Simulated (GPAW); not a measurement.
# The Rh L₃ edge of CaRhO₃

CaRhO₃ in the orthorhombic space group Cmcm, with a = 3.113 Å, b = 9.802 Å and c = 7.298 Å. The absorbing Rh atom has six O at 1.97 to 2.03 Å as nearest neighbours. GPAW gave the spectrum, with LDA and dipole transitions into the empty bands. One of the 30 atoms of the repeated cell carries a core hole, and the excited electron sits in the lowest empty state. The lines are broadened by a Gaussian of 2.13 eV full width that widens to 3.5 eV at 25 eV.

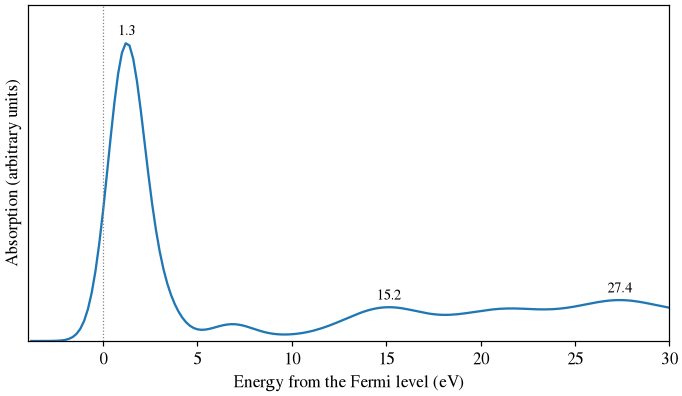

The curve peaks 1.3 eV above the Fermi level, with others at 15.2 eV and 27.4 eV. Half of the greatest height is reached at 0.1 eV. Only the L₃ part is shown: the L₂ edge isn't added. With holes 6.8 Å apart the shape may not be converged with the size of the cell. The cell comes from a calculation, not from diffraction.

Measured cost of the runs behind these results (GPAW, LDA, CaRhO3, cutoff 500 eV), all on 4 MPI ranks of Arm Neoverse V2, shared host:

| run | atoms | k-mesh | spectrum's k-mesh | empty bands | core hole | wall time |
| --- | --- | --- | --- | --- | --- | --- |
| SCF | 10 | 8×8×4 | – | – | – | 100 s |
| core-level spectrum | 30 | 4×4×4 | 4×4×4 | 231 | XCH | 18 min |
